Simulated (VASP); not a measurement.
Geometry relaxation, with input and output: Te (part 1 of 2)

Te (3 atoms in the cell), computed with Kohn-Sham DFT of a periodic cell, rev-vdW-DF2, VASP PAW PBE potentials, recommended, no spin polarisation (VASP 6.6.1).

The structure derives from an entry of the Crystallography Open Database.

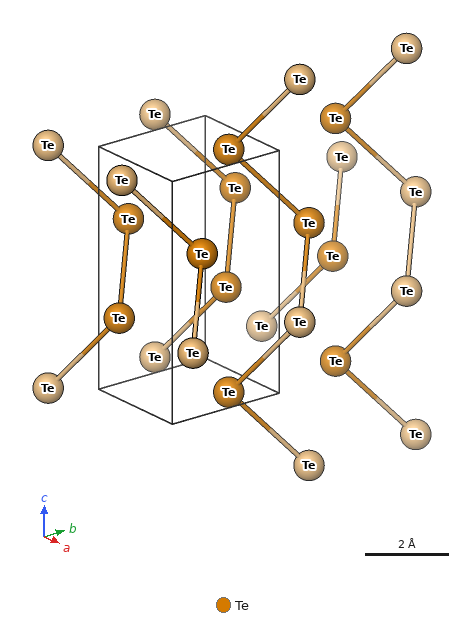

The input geometry (ball-and-stick view of the cell of the calculation, repeated 1 × 2 × 1, seen slightly off an axis; neighbours outside the cell are drawn fainter). Near neighbours in the crystal (not all of them lie inside the picture): Te has 2 Te at 2.92 Å.

INCAR:
```
SYSTEM = Te
PREC = Accurate
ENCUT = 600
EDIFF = 1E-7
ISMEAR = 0
SIGMA = 0.03
LREAL = .FALSE.
LASPH = .TRUE.
NELM = 80
ALGO = Normal
ISIF = 3
LWAVE = .FALSE.
LCHARG = .FALSE.
GGA = MK
LUSE_VDW = .TRUE.
AGGAC = 0.0
PARAM1 = 0.1234
PARAM2 = 0.711357
ZAB_VDW = -1.8867
IBRION = 2
NSW = 90
EDIFFG = -0.005
```

KPOINTS:
```
regular mesh
0
G
  9 9 6
  0 0 0
```

POSCAR:
```
Te                                      
1.0
    4.3951739430     -0.0000000000      0.0000000000
   -2.1975869715      3.8063322887     -0.0000000000
    0.0000000000     -0.0000000000      6.0093506760
  Te            
     3
Direct
     0.2793193968443206    0.0000000000000000    0.3333333332999970
     0.9999999999999993    0.2793193968443195    0.6666666667000030
     0.7206806031556798    0.7206806031556804    0.0000000000000000
```

Launch command:
```bash
cat potpaw_PBE.64/Te/POTCAR > POTCAR
mpirun -np 1 vasp_std > vasp.out
```

OSZICAR:
```
N       E                     dE             d eps       ncg     rms          rms(c)
DAV:   1     0.906205364998E+02    0.90621E+02   -0.71723E+03  1612   0.124E+03
DAV:   2     0.156861720387E+01   -0.89052E+02   -0.85868E+02  2199   0.163E+02
DAV:   3    -0.441824352006E+01   -0.59869E+01   -0.59366E+01  1957   0.480E+01
DAV:   4    -0.452745713546E+01   -0.10921E+00   -0.10914E+00  1924   0.777E+00
DAV:   5    -0.452953542435E+01   -0.20783E-02   -0.20783E-02  1938   0.108E+00    0.124E+01
DAV:   6    -0.451729563656E+01    0.12240E-01   -0.18062E-02  1767   0.943E-01    0.787E+00
DAV:   7    -0.451743948238E+01   -0.14385E-03   -0.37137E-02  1662   0.137E+00    0.294E-01
DAV:   8    -0.451682162348E+01    0.61786E-03   -0.64979E-03  1662   0.522E-01    0.138E-01
DAV:   9    -0.451684970264E+01   -0.28079E-04   -0.18151E-04  2044   0.105E-01    0.103E-01
DAV:  10    -0.451687524692E+01   -0.25544E-04   -0.35501E-05  1682   0.474E-02    0.254E-02
DAV:  11    -0.451687080059E+01    0.44463E-05   -0.15077E-05  1662   0.280E-02    0.138E-02
DAV:  12    -0.451687087380E+01   -0.73214E-07   -0.17923E-06  1897   0.884E-03    0.390E-03
DAV:  13    -0.451687087604E+01   -0.22401E-08   -0.18891E-07  1218   0.340E-03
   1 F= -.45168709E+01 E0= -.45168208E+01  d E =-.451687E+01
       N       E                     dE             d eps       ncg     rms          rms(c)
DAV:   1    -0.451688793589E+01   -0.17062E-04   -0.44134E-04  1622   0.117E-01    0.214E-02
DAV:   2    -0.451688606057E+01    0.18753E-05   -0.11645E-05  1782   0.224E-02    0.874E-03
DAV:   3    -0.451688531596E+01    0.74461E-06   -0.76926E-07  1867   0.546E-03    0.394E-03
DAV:   4    -0.451688510263E+01    0.21333E-06   -0.94928E-07  1697   0.532E-03    0.411E-03
DAV:   5    -0.451688507887E+01    0.23761E-07   -0.48685E-08   836   0.163E-03
   2 F= -.45168851E+01 E0= -.45168378E+01  d E =-.142028E-04
       N       E                     dE             d eps       ncg     rms          rms(c)
DAV:   1    -0.451689817258E+01   -0.13070E-04   -0.82534E-04  1612   0.160E-01    0.301E-02
DAV:   2    -0.451689460229E+01    0.35703E-05   -0.21160E-05  1772   0.302E-02    0.115E-02
DAV:   3    -0.451689311043E+01    0.14919E-05   -0.14666E-06  1877   0.749E-03    0.525E-03
DAV:   4    -0.451689262291E+01    0.48752E-06   -0.17400E-06  1702   0.720E-03    0.574E-03
DAV:   5    -0.451689258941E+01    0.33508E-07   -0.89599E-08   826   0.221E-03
   3 F= -.45168926E+01 E0= -.45168489E+01  d E =-.217134E-04
       N       E                     dE             d eps       ncg     rms          rms(c)
DAV:   1    -0.451690384437E+01   -0.11221E-04   -0.27674E-04  1612   0.936E-02    0.109E-02
DAV:   2    -0.451690184427E+01    0.20001E-05   -0.10669E-05  1792   0.206E-02    0.899E-03
DAV:   3    -0.451690078301E+01    0.10613E-05   -0.82771E-07  1807   0.543E-03    0.338E-03
DAV:   4    -0.451690017095E+01    0.61206E-06   -0.88526E-07  1677   0.480E-03    0.421E-03
DAV:   5    -0.451690015967E+01    0.11284E-07   -0.35497E-08   821   0.137E-03
   4 F= -.45169002E+01 E0= -.45168582E+01  d E =-.757026E-05
```

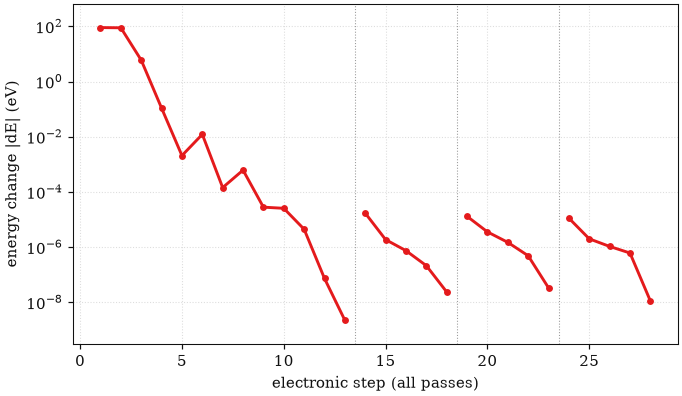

Convergence of the self-consistent field: energy change |dE| against the electronic step. Each stretch between dotted lines is the SCF of one geometry step of a relaxation. The 4 ionic steps take 5 to 13 electronic steps each. The density is held fixed in the first few steps, and dE rises again when its update begins.

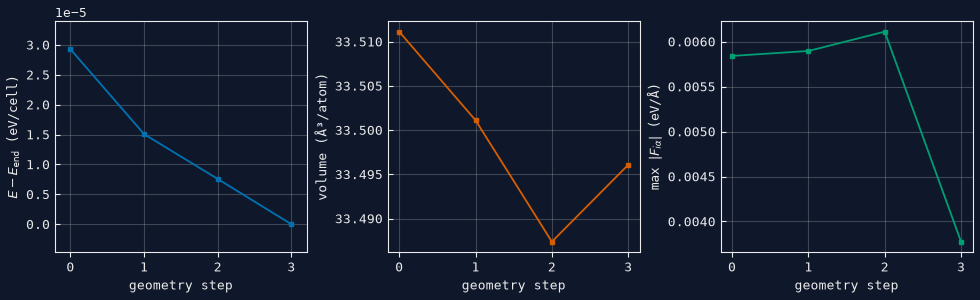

Progress of the relaxation, step by step (steps are counted from 0). The energy falls by next to nothing (0.0 meV per cell of the calculation) in 3 geometry steps. The largest force component goes from 0.0058 to 0.0038 eV/Å. The atoms keep their places relative to the cell (all moves are under 0.005 Å). The space group stays P3_121 (No. 152). (Atoms are counted from 1 in the order of the input.)

Parts of OUTCAR:
```
SYSTEM = Te
   PREC = Accurate
   ENCUT = 600
   EDIFF = 1E-7
   ISMEAR = 0
   LREAL = .FALSE.
   LASPH = .TRUE.
   NELM = 80
   ISIF = 3
   GGA = MK
   IBRION = 2
   NSW = 90
   EDIFFG = -0.005

 ion  position               nearest neighbor table
   1  0.279  0.000  0.333-   3 2.92   2 2.92   3 3.42   3 3.42   2 3.42   2 3.42
   2  0.000  0.279  0.667-   3 2.92   1 2.92   3 3.42   3 3.42   1 3.42   1 3.42
   3  0.721  0.721  0.000-   1 2.92   2 2.92   1 3.42   2 3.42   2 3.42   1 3.42

  LATTYP: Found a hexagonal cell.
 ALAT       =     4.3951739430
 C/A-ratio  =     1.3672611719

  Lattice vectors:

 A1 = (   4.3951739430,   0.0000000000,   0.0000000000)
 A2 = (  -2.1975869715,   3.8063322887,   0.0000000000)
 A3 = (   0.0000000000,   0.0000000000,   6.0093506760)

Analysis of symmetry for initial positions (statically):
=====================================================================
 Subroutine PRICEL returns:
 Original cell was already a primitive cell.

 Routine SETGRP: Setting up the symmetry group for a
 hexagonal supercell.

 Subroutine GETGRP returns: Found  6 space group operations
 (whereof  2 operations were pure point group operations)
 out of a pool of 24 trial point group operations.

The static configuration has the point symmetry C_2 .
 The point group associated with its full space group is D_3 .

Analysis of symmetry for dynamics (positions and initial velocities):
=====================================================================
 Subroutine PRICEL returns:
 Original cell was already a primitive cell.

 Routine SETGRP: Setting up the symmetry group for a
 hexagonal supercell.

 Subroutine GETGRP returns: Found  6 space group operations
 (whereof  2 operations were pure point group operations)
 out of a pool of 24 trial point group operations.

The dynamic configuration has the point symmetry C_2 .
 The point group associated with its full space group is D_3 .

 Subroutine INISYM returns: Found  6 space group operations
 (whereof  2 operations are pure point group operations),
 and found     1 'primitive' translations

----------------------------------------------------------------------------------------

                                     Primitive cell

  volume of cell :     100.5334

  direct lattice vectors                    reciprocal lattice vectors
     4.395173943  0.000000000  0.000000000     0.227522281  0.131360050  0.000000000
    -2.197586971  3.806332289  0.000000000     0.000000000  0.262720100  0.000000000
     0.000000000  0.000000000  6.009350676     0.000000000  0.000000000  0.166407330

  length of vectors
     4.395173943  4.395173943  6.009350676     0.262720100  0.262720100  0.166407330

  position of ions in fractional coordinates (direct lattice)
     0.279319397  0.000000000  0.333333333
     0.000000000  0.279319397  0.666666667
     0.720680603  0.720680603  0.000000000

  ion indices of the primitive-cell ions
   primitive index   ion index
                 1           1
                 2           2
                 3           3

----------------------------------------------------------------------------------------

 KPOINTS: regular mesh

Automatic generation of k-mesh.
 Grid dimensions read from file:
 generate k-points for:    9    9    6

 Generating k-lattice:

  Cartesian coordinates                     Fractional coordinates (reciprocal lattice)
     0.025280253  0.014595561  0.000000000     0.111111111  0.000000000  0.000000000
     0.000000000  0.029191122  0.000000000     0.000000000  0.111111111  0.000000000
     0.000000000  0.000000000  0.027734555     0.000000000  0.000000000  0.166666667

  Length of vectors
     0.029191122  0.029191122  0.027734555

  Shift w.r.t. Gamma in fractional coordinates (k-lattice)
     0.000000000  0.000000000  0.000000000

 Subroutine IBZKPT returns following result:
 ===========================================

 Found     62 irreducible k-points:

 Following reciprocal coordinates:
            Coordinates               Weight
  0.000000  0.000000  0.000000      1.000000
  0.111111  0.000000  0.000000      6.000000
  0.222222  0.000000  0.000000      6.000000
  0.333333  0.000000  0.000000      6.000000
  0.444444  0.000000  0.000000      6.000000
  0.111111  0.111111  0.000000      6.000000
  0.222222  0.111111  0.000000     12.000000
  0.333333  0.111111  0.000000     12.000000
  0.444444  0.111111  0.000000      6.000000
  0.222222  0.222222  0.000000      6.000000
  0.333333  0.222222  0.000000     12.000000
  0.333333  0.333333  0.000000      2.000000
  0.000000  0.000000  0.166667      2.000000
  0.111111  0.000000  0.166667      6.000000
  0.000000  0.111111  0.166667      6.000000
  0.222222  0.000000  0.166667      6.000000
  0.000000  0.222222  0.166667      6.000000
  0.333333  0.000000  0.166667      6.000000
  0.000000  0.333333  0.166667      6.000000
  0.444444  0.000000  0.166667      6.000000
  0.000000  0.444444  0.166667      6.000000
  0.111111  0.111111  0.166667     12.000000
  0.222222  0.111111  0.166667     12.000000
 -0.111111  0.333333  0.166667     12.000000
 [... further k-points ...]
   k-points           NKPTS =     62   k-points in BZ     NKDIM =     62   number of bands    NBANDS=     13
   number of dos      NEDOS =    301   number of ions     NIONS =      3
   total plane-waves  NPLWV =  62208
   dimension x,y,z NGX =    36 NGY =   36 NGZ =   48
   dimension x,y,z NGXF=    72 NGYF=   72 NGZF=   96
   ions per type =               3
   NGX,Y,Z   is equivalent  to a cutoff of  13.62, 13.62, 13.28 a.u.
   NGXF,Y,Z  is equivalent  to a cutoff of  27.23, 27.23, 26.56 a.u.
 SYSTEM =  Te
   PREC   = accura    normal or accurate (medium, high low for compatibility)
   ISTART =      0    job   : 0-new  1-cont  2-samecut
   ICHARG =      2    charge: 1-file 2-atom 10-const
   ISPIN  =      1    spin polarized calculation?
   LNONCOLLINEAR =      F non collinear calculations
   LSORBIT =      F    spin-orbit coupling
   LASPH  =      T    aspherical Exc in radial PAW
   ENCUT  =  600.0 eV  44.10 Ry    6.64 a.u.   8.78  8.78 12.00*2*pi/ulx,y,z
   NELM   =     80;   NELMIN=  2; NELMDL= -5     # of ELM steps
   EDIFF  = 0.1E-06   stopping-criterion for ELM
   LREAL  =      F    real-space projection
   EDIFFG = -.5E-02   stopping-criterion for IOM
   NSW    =     90    number of steps for IOM
   IBRION =      2    ionic relax: 0-MD 1-quasi-New 2-CG
   NFREE  =      1    steps in history (QN), initial steepest desc. (CG)
   ISIF   =      3    stress and relaxation
   ISYM   =      2    0-nonsym 1-usesym 2-fastsym
   POTIM  = 0.5000    time-step for ionic-motion
   TEBEG  =    0.0;   TEEND  =   0.0 temperature during run
   PSTRESS=    0.0 pullay stress
   NELECT =      18.0000    total number of electrons
   NUPDOWN=      -1.0000    fix difference up-down
   EMIN   =  10.00;   EMAX   =-10.00  energy-range for DOS
   EFERMI =   0.00;   METHOD = LEGACY
   ISMEAR =     0;   SIGMA  =   0.03  broadening in eV -4-tet -1-fermi 0-gaus
   EFERMI_NEDOS =   21; number of points for ismear=-14 and -15
   IALGO  =     38    algorithm
   IMIX   =      4    mixing-type and parameters
     AMIX     =   0.40;   BMIX     =  1.00
     AMIX_MAG =   1.60;   BMIX_MAG =  1.00
  volume/ion in A,a.u.               =      33.51       226.14
  Fermi-wavevector in a.u.,A,eV,Ry     =   0.922704  1.743657 11.583755  0.851382
  Thomas-Fermi vector in A             =   2.048260
   LORBIT       =      0    0 simple, 1 ext, 2 COOP (PROOUT), +10 PAW based schemes
   GGA     = MK    functional components
   LHFCALC =     F    Hartree Fock is set to
   AEXX    =    0.0000 exact exchange contribution
   IVDW_NL    =     1    kernel type
   BPARAM     = 6.3000
   IVDW    =     0    specifies the selected vdW correction
   LEPSILON=     F    determine dielectric tensor
   LRPA    =     F    only Hartree local field effects (RPA)
 conjugate gradient relaxation of ions
 non-spin polarized calculation
 Gauss-broadening in eV      SIGMA  =   0.03
  energy-cutoff  :      600.00
  volume of cell :      100.53
 maximum number of plane-waves:      3396
 NGX is ok and might be reduce to    36
   NGX = 17   NGY = 17   NGZ = 25

--------------------------------------- Ionic step        1  -------------------------------------------

 number of electron      18.0000000 magnetization

 Free energy of the ion-electron system (eV)
  ---------------------------------------------------
  ext. energy  EPLUGINS =         0.00000000
  ---------------------------------------------------
  free energy    TOTEN  =        -4.51687088 eV

  energy without entropy =       -4.51677077  energy(sigma->0) =       -4.51682082

------------------------ aborting loop because EDIFF is reached ----------------------------------------
```

Run time: the rev-vdW-DF2 cell relaxation behind this (3 atoms in its input) needed 4.6 min of wall time on one MPI rank of AMD EPYC 7R13 (Zen 3). The host was shared with other jobs, which can slow a run.
